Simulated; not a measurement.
# The complex V_O-C_P in YPO4 (I4_1/amd) at charge +2

Aim: the structure, spin and electronic states of V_O-C_P in YPO4 (I4_1/amd) with charge +2. The model is a cell of 48 host atoms with 1 site emptied and C put on another atom's site.

Program: an electronic-structure code. Level of theory: plane-wave PAW DFT, PBEsol; relaxation and single points of a defect supercell at fixed charge in a uniform background. Results are calculated unless marked as measured.

## 1. The starting structure

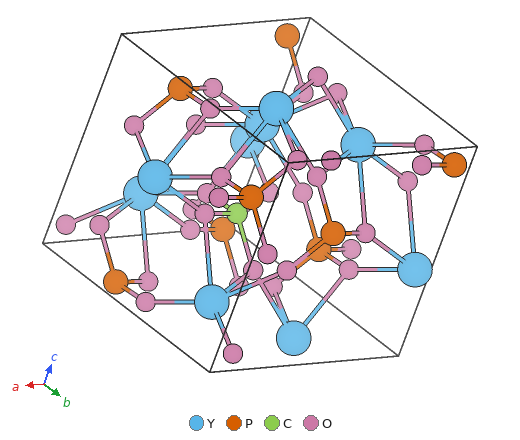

Start, viewed from a free direction; yttrium blue, phosphorus orange, carbon green, oxygen pink. Bonds to atoms that aren't drawn are left out. Some periodic images of atoms are drawn too.

The cell holds 47 atoms: 8 Y, 7 P, 1 C and 31 O. Its edges and angles: a = 9.138 Å, b = 9.138 Å, c = 9.746 Å, α = 57.8°, β = 57.8°, γ = 64.5°. It derives from YPO4 (space group I4_1/amd). Nearest the centre at fractional (0.792, 0.379, 0.208): C12 at 0.77 Å, O27 at 1.88 Å, O36 at 1.98 Å, O43 at 1.98 Å, Y7 at 2.59 Å, Y3 at 3.02 Å, O20 at 3.05 Å, O30 at 3.05 Å. The cell carries charge +2.

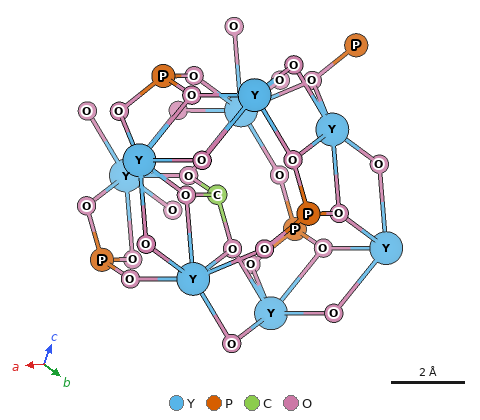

The atoms within 5 Å of the centre.

Coordinates:

```xyz
47
Lattice="0.0000 6.8917 6.0014 6.8917 0.0000 6.0014 6.8917 6.8917 0.0000" Properties=species:S:1:pos:R:3 pbc="T T T"
Y     0.0000    0.0000    0.0000
Y     3.4458    3.4458    3.0007
Y     6.8917    6.8917    6.0014
Y    10.3375   10.3375    9.0021
Y    10.3375    6.8917    4.5010
Y     6.8917    3.4458    7.5017
Y     3.4458    6.8917    4.5010
Y     6.8917   10.3375    7.5017
P     6.8917    3.4458    4.5010
P    10.3375    6.8917    7.5017
P     6.8917   10.3375    4.5010
C     3.4458    6.8917    7.5017
P     3.4458    3.4458    0.0000
P     6.8917    6.8917    3.0007
P     3.4458    3.4458    6.0014
P     6.8917    6.8917    9.0021
O     6.8917    5.6828    2.0330
O    10.3375    9.1286    5.0337
O     6.8917    5.6828    8.0343
O     3.4458    9.1286    5.0337
O    11.5464    6.8917    6.5340
O     1.2089    3.4458    3.5333
O     8.1006   10.3375    9.5347
O     5.6828    3.4458    3.5333
O     9.1286    6.8917    6.5340
O    12.5744   10.3375    9.5347
O     2.2369    6.8917    6.5340
O    10.3375    4.6547    5.0337
O     6.8917    8.1006    2.0330
O     3.4458    4.6547    5.0337
O     6.8917    8.1006    8.0343
O     9.1286    3.4458    6.9691
O     5.6828    6.8917    3.9684
O     9.1286   10.3375    6.9691
O     5.6828    6.8917    9.9698
O     3.4458    1.2089    2.4680
O     6.8917    4.6547    5.4687
O    10.3375    8.1006    8.4694
O     6.8917   11.5464    5.4687
O     6.8917    2.2369    5.4687
O     3.4458    5.6828    2.4680
O     6.8917    9.1286    5.4687
O    10.3375   12.5744    8.4694
O     8.1006    6.8917    3.9684
O     4.6547    3.4458    6.9691
O     8.1006    6.8917    9.9698
O     4.6547   10.3375    6.9691
```

Screening for the image-charge correction: ε∞ = (3.21, 3.21, 3.63), ε0 = (8.66, 8.66, 9.87), computed on the host (DFPT, PBEsol).

The cell's shortest repeat is 9.1 Å.

The run is spin-polarised, with the moment locked to 1 μB.

## 2. Relaxing the atoms, PBEsol

Each atom starts 0.05 Å or so off its site in a random direction: a symmetric start keeps its symmetry, and would miss off-centre moves and Jahn–Teller distortions. Forces are taken at the zone centre alone. The cell holds 2 electrons fewer than the neutral one, with a uniform background that keeps it neutral on the whole. The electron count is odd, so at least one spin is unpaired; this run locks the moment at 1 μB.

The input, qp2_M1.relax/input.yaml:

```yaml
crystal:
  lattice:
    - [0.0, 6.89167327, 6.00136869]
    - [6.89167327, 0.0, 6.00136869]
    - [6.89167327, 6.89167327, 0.0]
  atoms:
    - { symbol: "Y", position: [0.0, 0.0, 0.0] }
    - { symbol: "Y", position: [0.25, 0.25, 0.25] }
    - { symbol: "Y", position: [0.5, 0.5, 0.5] }
    - { symbol: "Y", position: [0.75, 0.75, 0.75] }
    - { symbol: "Y", position: [0.125, 0.625, 0.875] }
    - { symbol: "Y", position: [0.375, 0.875, 0.125] }
    - { symbol: "Y", position: [0.625, 0.125, 0.375] }
    - { symbol: "Y", position: [0.875, 0.375, 0.625] }
    - { symbol: P, position: [0.125, 0.625, 0.375] }
    - { symbol: P, position: [0.375, 0.875, 0.625] }
    - { symbol: P, position: [0.625, 0.125, 0.875] }
    - { symbol: P, position: [0.875, 0.375, 0.125] }
    - { symbol: P, position: [0.0, 0.0, 0.5] }
    - { symbol: P, position: [0.25, 0.25, 0.75] }
    - { symbol: P, position: [0.5, 0.5, 0.0] }
    - { symbol: P, position: [0.75, 0.75, 0.25] }
    - { symbol: O, position: [0.0816684, 0.25708385, 0.74291615] }
    - { symbol: O, position: [0.3316684, 0.50708385, 0.99291615] }
    - { symbol: O, position: [0.5816684, 0.75708385, 0.24291615] }
    - { symbol: O, position: [0.8316684, 0.00708385, 0.49291615] }
    - { symbol: O, position: [0.2066684, 0.88208385, 0.7933316] }
    - { symbol: O, position: [0.4566684, 0.13208385, 0.0433316] }
    - { symbol: O, position: [0.7066684, 0.38208385, 0.2933316] }
    - { symbol: O, position: [0.9566684, 0.63208385, 0.5433316] }
    - { symbol: O, position: [0.13208385, 0.4566684, 0.36791615] }
    - { symbol: O, position: [0.38208385, 0.7066684, 0.61791615] }
    - { symbol: O, position: [0.63208385, 0.9566684, 0.86791615] }
    - { symbol: O, position: [0.88208385, 0.2066684, 0.11791615] }
    - { symbol: O, position: [0.00708385, 0.8316684, 0.6683316] }
    - { symbol: O, position: [0.25708385, 0.0816684, 0.9183316] }
    - { symbol: O, position: [0.50708385, 0.3316684, 0.1683316] }
    - { symbol: O, position: [0.75708385, 0.5816684, 0.4183316] }
    - { symbol: O, position: [0.1683316, 0.99291615, 0.3316684] }
    - { symbol: O, position: [0.4183316, 0.24291615, 0.5816684] }
    - { symbol: O, position: [0.6683316, 0.49291615, 0.8316684] }
    - { symbol: O, position: [0.9183316, 0.74291615, 0.0816684] }
    - { symbol: O, position: [0.0433316, 0.36791615, 0.13208385] }
    - { symbol: O, position: [0.2933316, 0.61791615, 0.38208385] }
    - { symbol: O, position: [0.5433316, 0.86791615, 0.63208385] }
    - { symbol: O, position: [0.7933316, 0.11791615, 0.88208385] }
    - { symbol: O, position: [0.11791615, 0.7933316, 0.2066684] }
    - { symbol: O, position: [0.36791615, 0.0433316, 0.4566684] }
    - { symbol: O, position: [0.61791615, 0.2933316, 0.7066684] }
    - { symbol: O, position: [0.86791615, 0.5433316, 0.9566684] }
    - { symbol: O, position: [0.24291615, 0.4183316, 0.75708385] }
    - { symbol: O, position: [0.49291615, 0.6683316, 0.00708385] }
    - { symbol: O, position: [0.74291615, 0.9183316, 0.25708385] }
    - { symbol: O, position: [0.99291615, 0.1683316, 0.50708385] }
  supercell: [1, 1, 1]
  defects: [{ vacancy: 22 }, { substitution: { at: 11, symbol: C } }]
total_charge: 2
basis:
  ecutwfc: 420
  xc_grid: 2
hamiltonian:
  xc: pbesol
kpoints:
  mp_grid: { grid: [1, 1, 1] }
magnetization:
  spin_polarized: true
  initial_magnetization: 1
  spin_locking: { lock_magnetization: hard }
scf:
  occupations: { method: fixed }
  max_iter: 60
output:
  forces: true
  charged_corrections:
    epsilon: [3.21, 3.21, 3.63]
    static_epsilon: [8.66, 8.66, 9.87]
    defect_position: [0.791602, 0.378926, 0.208398]
relax:
  f_tol: 0.02
  max_steps: 80
  random_displacement: { amplitude: 0.05, seed: 9408 }
checkpoint:
  write: "../qp2_M1.relax.run"
  compress: false
  write_wavefunctions: true
  write_every: 100000
```

On the command line:

```
$ dft run input.yaml --threads 2 --pin off --max-ram 3768MiB --backend cpu --events-out ev --progress --plain --runs-dir out
```

Numbers of over 12 decimals in the logs are rounded to 6 here.

The log of the run:

```text
[... repeated set-up lines and file paths are left out, and long positions are rounded to six places ...]
Engine: dft, aarch64-unknown-linux-gnu
Pseudopotentials: kind: paw
Pseudopotential: Y, paw, valence charge 11, recommended cutoff 420 eV (normal), Y.paw
Pseudopotential: P, paw, valence charge 5, recommended cutoff 420 eV (normal), P.paw
Pseudopotential: C, paw, valence charge 4, recommended cutoff 420 eV (normal), C.paw
Pseudopotential: O, paw, valence charge 6, recommended cutoff 420 eV (normal), O.paw
Functional definition: PBEsol
  exchange = pbesol_x
  correlation = pbesol_c
Crystal: 47 atoms, lattice volume = 570.072 Å³
Basis set: ecut = 420 eV, 11153 PW (Γ), exchange–correlation on 128×128×144 points (8 copies of the dense FFT grid, shifted against one another)
Bands: 203, of which v1, the nominal top of the filled ones, is band 156 counted from 1 (155 counted from 0)
Symmetry: 1 space group operations
k-points: 1
Non-local potential: Y, projectors of the file, l = 0: 3, l = 1: 2, l = 2: 2, l = 3: 1
Non-local potential: P, projectors of the file, l = 0: 2, l = 1: 2, l = 2: 2
Non-local potential: C, projectors of the file, l = 0: 2, l = 1: 2, l = 2: 1
Non-local potential: O, projectors of the file, l = 0: 2, l = 1: 2, l = 2: 1
PAW form: soft (Blöchl's): semilocal exchange-correlation on the pseudo side does not see the compensation charge
PAW frozen core: Y, regenerated for the run's functional, and the local potential with it (the file was generated under x = pbe(κ = 0.804, μ = 0.219515), c = pbe(β = 0.066725))
PAW frozen core: P, regenerated for the run's functional, and the local potential with it (the file was generated under x = pbe(κ = 0.804, μ = 0.219515), c = pbe(β = 0.066725))
PAW frozen core: C, regenerated for the run's functional, and the local potential with it (the file was generated under x = pbe(κ = 0.804, μ = 0.219515), c = pbe(β = 0.066725))
PAW frozen core: O, regenerated for the run's functional, and the local potential with it (the file was generated under x = pbe(κ = 0.804, μ = 0.219515), c = pbe(β = 0.066725))
PAW one-centre angular grid: Y, 590 points (default); XC on 64 Gauss nodes
PAW one-centre angular grid: P, 110 points (default); XC on 64 Gauss nodes
PAW one-centre angular grid: C, 110 points (default); XC on 64 Gauss nodes
PAW one-centre angular grid: O, 110 points (default); XC on 64 Gauss nodes
Initial density: superposition of atomic densities (chi_scale 0.1, normalization cell, long waves kept (reshape's long-wave potential 0.08 eV rms))
Starting moments: Σ|m| = 1 μB on 47 of 47 sites
Initial wavefunctions: pseudopotential atomic-orbital guess
Functional: x = pbesol(κ = 0.804, μ = 0.123457), c = pbesol(β = 0.046)
SCF iter   1: F=—  HF=-53270.386879 eV  |F-HF|=—  |Δ(HF+E_count)|=         —  Δρ=5.12e-2 (↑4.75e-2 ↓5.12e-2)  dr2=8.18e1  dr2_m=3.93e-1  M=1.000 μB ∫|m|=1.049 μB  β_m=0.30  ethr=3.10e-3  ⟨swp⟩=5.0  Hψ=1202  notcnv=0  defer=86
preconditioner: auto → Resta (q_TF=auto, 2.466 Å⁻¹)  ε∞=3.8  [insulator: Δε(μ)=0.515 eV  Ē_g=15.987 eV  n_scr=152 (ndim 8)  ℏωp=26.7 eV  f_vac=0.000  ε∞_Penn≈3.8]
spin=Collinear: Resta preconditioning applied to the charge; magnetization (m = ρ↑ − ρ↓) channel mixes plain (no charge-response kernel on spin).
SCF iter   2: F=—  HF=-53254.384742 eV  |F-HF|=—  |Δ(HF+E_count)|=    1.60e1  Δρ=2.86e-2 (↑2.83e-2 ↓2.86e-2)  dr2=2.69e1  dr2_m=5.70e-2  M=1.000 μB ∫|m|=1.106 μB  β_m=0.45  ethr=3.10e-3  ⟨swp⟩=3.5  Hψ=682  notcnv=0  defer=90
SCF iter   3: F=—  HF=-53247.957511 eV  |F-HF|=—  |Δ(HF+E_count)|=    6.43e0  Δρ=2.94e-2 (↑1.77e-2 ↓2.94e-2)  dr2=1.48e1  dr2_m=3.80e-1  M=1.000 μB ∫|m|=1.186 μB  β_m=0.40  ethr=3.10e-3  ⟨swp⟩=3.5  Hψ=730  notcnv=0  defer=90
SCF iter   4: F=—  HF=-53246.808622 eV  |F-HF|=—  |Δ(HF+E_count)|=    1.15e0  Δρ=1.20e-2 (↑9.71e-3 ↓1.20e-2)  dr2=2.64e0  dr2_m=3.10e-2  M=1.000 μB ∫|m|=1.156 μB  β_m=0.43  ethr=3.10e-3  ⟨swp⟩=3.5  Hψ=566  notcnv=0  defer=91
SCF iter   5: F=—  HF=-53246.467645 eV  |F-HF|=—  |Δ(HF+E_count)|=   3.41e-1  Δρ=7.13e-3 (↑4.51e-3 ↓7.13e-3)  dr2=7.22e-1  dr2_m=2.65e-2  M=1.000 μB ∫|m|=1.177 μB  β_m=0.42  ethr=8.48e-4  ⟨swp⟩=3.0  Hψ=614  notcnv=0  defer=91
SCF iter   6: F=—  HF=-53246.401458 eV  |F-HF|=—  |Δ(HF+E_count)|=   6.62e-2  Δρ=3.71e-3 (↑1.96e-3 ↓3.71e-3)  dr2=1.90e-1  dr2_m=1.24e-2  M=1.000 μB ∫|m|=1.185 μB  β_m=0.54  ethr=2.32e-4  ⟨swp⟩=2.5  Hψ=518  notcnv=0  defer=91
SCF iter   7: F=—  HF=-53246.414664 eV  |F-HF|=—  |Δ(HF+E_count)|=   1.32e-2  Δρ=2.86e-3 (↑1.36e-3 ↓2.86e-3)  dr2=9.99e-2  dr2_m=6.67e-3  M=1.000 μB ∫|m|=1.190 μB  β_m=0.48  ethr=6.12e-5  ⟨swp⟩=3.0  Hψ=564  notcnv=0  defer=91
SCF iter   8: F=—  HF=-53246.412457 eV  |F-HF|=—  |Δ(HF+E_count)|=   2.21e-3  Δρ=9.12e-4 (↑6.78e-4 ↓9.12e-4)  dr2=1.07e-2  dr2_m=9.21e-4  M=1.000 μB ∫|m|=1.192 μB  β_m=0.55  ethr=3.21e-5  ⟨swp⟩=2.5  Hψ=523  notcnv=0  defer=91
SCF iter   9: F=—  HF=-53246.416428 eV  |F-HF|=—  |Δ(HF+E_count)|=   3.97e-3  Δρ=6.61e-4 (↑4.42e-4 ↓6.61e-4)  dr2=6.71e-3  dr2_m=2.92e-4  M=1.000 μB ∫|m|=1.192 μB  β_m=0.49  ethr=3.45e-6  ⟨swp⟩=3.0  Hψ=662  notcnv=0  defer=91
[...]
relax step   2: F+E_penalty+E_count = -53250.01728812 eV  Δ(F+E_penalty+E_count) = -3.599e0 eV  max|allowed force component| = 4.847e0 eV/Å  Δτ_max = 0.1921 Å  (9 SCF iters, dr2 threshold 1.00e-4 eV, accepted)
relax step   3: F+E_penalty+E_count = -53252.52589453 eV  Δ(F+E_penalty+E_count) = -2.509e0 eV  max|allowed force component| = 1.942e0 eV/Å  Δτ_max = 0.1950 Å  (10 SCF iters, dr2 threshold 1.00e-4 eV, accepted)
relax step   4: F+E_penalty+E_count = -53252.71973527 eV  Δ(F+E_penalty+E_count) = -1.938e-1 eV  max|allowed force component| = 9.113e-1 eV/Å  Δτ_max = 0.1943 Å  (10 SCF iters, dr2 threshold 1.00e-4 eV, accepted)
relax step   5: F+E_penalty+E_count = -53252.79534412 eV  Δ(F+E_penalty+E_count) = -7.561e-2 eV  max|allowed force component| = 1.355e-1 eV/Å  Δτ_max = 0.0334 Å  (7 SCF iters, dr2 threshold 1.00e-4 eV, accepted)
relax step   6: F+E_penalty+E_count = -53252.79954276 eV  Δ(F+E_penalty+E_count) = -4.199e-3 eV  max|allowed force component| = 8.739e-2 eV/Å  Δτ_max = 0.0372 Å  (9 SCF iters, dr2 threshold 1.15e-6 eV, accepted)
relax step   7: F+E_penalty+E_count = -53252.80049208 eV  Δ(F+E_penalty+E_count) = -9.493e-4 eV  max|allowed force component| = 9.784e-3 eV/Å  Δτ_max = 0.0097 Å  (8 SCF iters, dr2 threshold 4.77e-7 eV, accepted)
[...]
relax step   8: F+E_penalty+E_count = -53252.80049208 eV  Δ(F+E_penalty+E_count) = -6.155e-9 eV  max|allowed force component| = 9.789e-3 eV/Å  Δτ_max = 0.0000 Å  (2 SCF iters, accepted)
NSCF: frozen V_eff on 1 k-points
the band table was solved once a step of the walk had ended and its energy, with any forces and stress, was formed, with the checks that follow a solve (2008 applications of the Hamiltonian). They found nothing against the state; [...]
SCF converged after 2 iterations
Magnetization: 1.0000 μB (156.0000 up, 155.0000 down)
Absolute magnetization: 1.1616 μB (∫|ρ↑−ρ↓|, with the PAW one-centre terms)
Spin contamination: 0.0006 ħ² per cell (⟨S²⟩ above its minimum at these occupations)
Per-site moments (μB) at R_I (Å): [(-0.00133821, 0.932106), (-0.00128844, 0.946586), (-0.000987222, 0.902194), [... 44 left out ...]
Free energy (F): -53252.800492 eV
Harris-Foulkes:  -53252.800492 eV  (|F-HF|=1.25e-8)
Internal energy: -53252.800492 eV  (E = F + TS)
E sigma→0 (E₀):  -53252.800492 eV
Fermi energy:    6.280818 (↑ 6.280818, ↓ 6.122869) eV
--- Per-component energies (eV) ---
  E_band       = -1306.282777
  E_kinetic    = 8533.343014
  E_local      = -17255.759278  (includes V_loc(G=0)·N_el)
  E_nonlocal   = 2143.498443
  E_hartree    = 5936.047858
  E_xc         = -4119.563508
  E_vxc        = -4983.951023  (∫ρ·V_xc dr)
  E_paw        = -30893.549790  (= ΣΔE_a)
  E_vpaw       = -1615.587594  (= ΣTr[D̂ρ^β])
  E_aug_tail   = 0.077528  (compensation charges beyond the density's cutoff)
  E_ewald      = -17599.522638
  E_core_change = 2.627880  (= ΣΔE_core)
  E_smearing   = -0.000000  (= −TS)
  E_closure    = -0.000000  (closes the sum)
  E_deformation_potential = 32.070629  (in the stress; not in F)
  Σ components = -53252.800492   (vs F -53252.800492, Δ=0.00e0)
--- Forces (eV/Å), atoms counted from 1 ---
  atom   1  Y     -0.00468256     0.00074358     0.00052194
  atom   2  Y      0.00036062     0.00069696    -0.00132327
  atom   3  Y     -0.00131050     0.00200863     0.00077228
  [... 3 atoms left out ...]
  atom   7  Y     -0.00362988    -0.00126373     0.00326994
  [... 4 atoms left out ...]
  atom  12  C      0.00355996    -0.00167661     0.00979064
  [... 6 atoms left out ...]
  atom  19  O      0.00418879    -0.00340959     0.00342357
  atom  20  O     -0.00012362     0.00164233    -0.00063191
  [... 6 atoms left out ...]
  atom  27  O     -0.00439140     0.00142041    -0.00911440
  [... 2 atoms left out ...]
  atom  30  O      0.00079265    -0.00151321    -0.00029753
  atom  31  O      0.00409162     0.00348587     0.00337002
  [... 4 atoms left out ...]
  atom  36  O     -0.00184157    -0.00422113     0.00465612
  [... 6 atoms left out ...]
  atom  43  O      0.00211916    -0.00221330    -0.00180748
  [... 4 atoms left out ...]
  max |Σ_I F_I| component: 8.20e-5 eV/Å
--- Charged-cell corrections in eV (Makov–Payne, q = +2.000 e, ε = [8.660, 8.660, 9.870]) ---
  F (periodic)     = -53252.800492  (uncorrected; the corrections below are reported, never added to it)
  E_corr1          = +1.108900  (monopole, q²α_M/2ε̄L, of the cell on which ε is isotropic)
  F Makov-Payne    = -53251.691592  (F + E_corr1; no measured alignment; for a localised charge, not one spread in a band: unchecked)
  no potential alignment in this run, which stands beside a crystal: run the host's input off dft write-host-input, and read the two finished runs by dft place-levels (neither reads a slab, a wire or a sheet, whose cell leaves a vacuum)
--- Band table (eV) ---
  k-point 0 ↑: bands = ["-33.5513", "-33.4431", "-33.3220", "-33.2637", [... 195 left out ...] "15.8789", "15.9714", "15.9844", "16.0319"]
  k-point 0 ↓: bands = ["-33.5529", "-33.4443", "-33.3236", "-33.2649", [... 195 left out ...] "15.8919", "15.9839", "15.9973", "16.0450"]
--- Relaxed structure (8 steps of the walk, 8 accepted, 0 SCFs on fresh bases) ---
  F+E_penalty+E_count = -53252.80049208 eV   max|allowed force component| = 9.789e-3 eV/Å
  atoms:
    - { symbol: Y, position: [0.001396, 0.001239, -0.000870] }
    - { symbol: Y, position: [0.247617, 0.249502, 0.253091] }
    - { symbol: Y, position: [0.487174, 0.511135, 0.513352] }
    [... 3 atoms left out ...]
    - { symbol: Y, position: [0.625910, 0.114553, 0.374782] }
    [... 4 atoms left out ...]
    - { symbol: C, position: [0.930602, 0.365122, 0.070137] }
    [... 6 atoms left out ...]
    - { symbol: O, position: [0.583850, 0.748843, 0.242789] }
    - { symbol: O, position: [0.825281, 0.015012, 0.493635] }
    [... 6 atoms left out ...]
    - { symbol: O, position: [0.878416, 0.225987, 0.122220] }
    [... 2 atoms left out ...]
    - { symbol: O, position: [0.507025, 0.333221, 0.175401] }
    - { symbol: O, position: [0.757793, 0.574881, 0.416654] }
    [... 4 atoms left out ...]
    - { symbol: O, position: [0.038043, 0.357873, 0.121874] }
    [... 6 atoms left out ...]
    - { symbol: O, position: [0.879144, 0.517057, 0.962491] }
    [... 4 atoms left out ...]
```

The job ended after 98 s (2 threads of Arm Neoverse V2, shared host; peak memory 1.1 GiB; 3.2 min of CPU time).

Relaxation path:

| step | energy less that of the first step (eV) | largest force component (eV/Å) |
| --- | --- | --- |
| 1 | 0.0000 | 7.2689 |
| 2 | -3.5987 | 4.8467 |
| 3 | -6.1073 | 1.9424 |
| 4 | -6.3012 | 0.9113 |
| 5 | -6.3768 | 0.1355 |
| 6 | -6.3810 | 0.0874 |
| 7 | -6.3819 | 0.0098 |
| 8 | -6.3819 | 0.0098 |

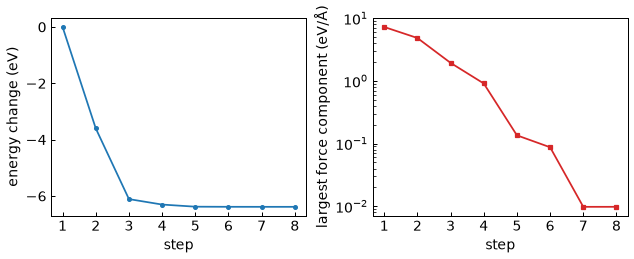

Energy and largest force along the relaxation.

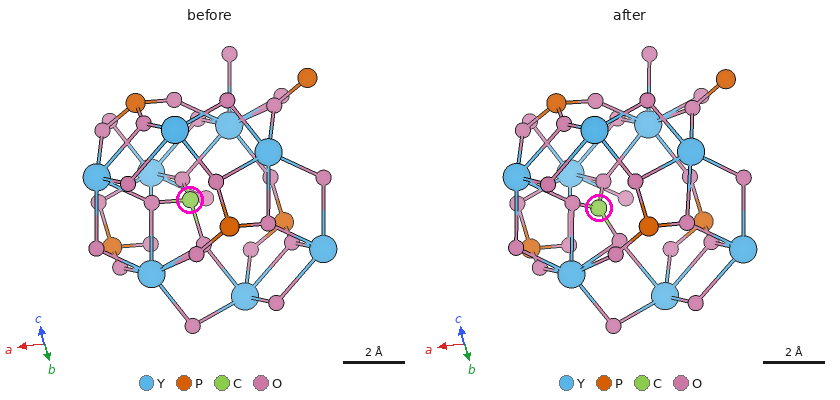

Before and after: the atoms that start within 5 Å of the centre. C12, which moves most, is ringed if it is among them.

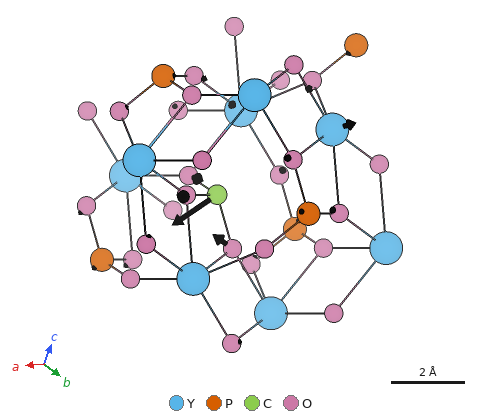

Displacements in the relaxation from the typed sites near the centre, exaggerated, the mean shift taken out; the longest in the cell stands for 0.53 Å.

The atoms that moved most (Å, from the sites as typed, ahead of the random displacement, the mean shift of all atoms taken out):

| atom | dx | dy | dz | length |
| --- | --- | --- | --- | --- |
| C12 | -0.449 | 0.001 | 0.272 | 0.525 |
| O43 | -0.144 | 0.113 | -0.092 | 0.205 |
| O36 | -0.142 | -0.111 | -0.094 | 0.204 |
| O27 | 0.160 | 0.000 | 0.092 | 0.184 |
| Y3 | 0.166 | -0.001 | -0.012 | 0.166 |
| Y7 | -0.076 | 0.000 | -0.059 | 0.097 |
| O33 | -0.010 | 0.000 | 0.090 | 0.091 |
| O31 | -0.061 | -0.011 | -0.039 | 0.073 |

The largest force component ends at 0.0098 eV/Å, within the tolerance of 0.02 eV/Å. The energy fell by 6.38 eV, counted from the randomly displaced start.

The atoms nearest to the centre after the run:

| atom | distance (Å) |
| --- | --- |
| C12 | 1.290 |
| O27 | 1.695 |
| O43 | 1.891 |
| O36 | 1.896 |
| Y7 | 2.668 |
| O30 | 3.002 |
| O20 | 3.009 |
| O19 | 3.184 |
| Y3 | 3.185 |
| O31 | 3.186 |

(Part 1 of 2 ends here.)

[Logs are printed without paths, hosts, clocks, repeated set-up lines and the standing remarks that a program may print on its own settings, such as how far it seeks lower states.]

[Hosts, paths, dates, database ids (printed as entryN), source tags and the programs' standing remarks are cut or masked in the printed files.]

[A defect's name tells the site on which it was built; relaxed atoms can leave that site.]

[For some hosts the program warned that the k-mesh of the response run may be too coarse for force constants and the static dielectric constant; such warnings are not shown here.]
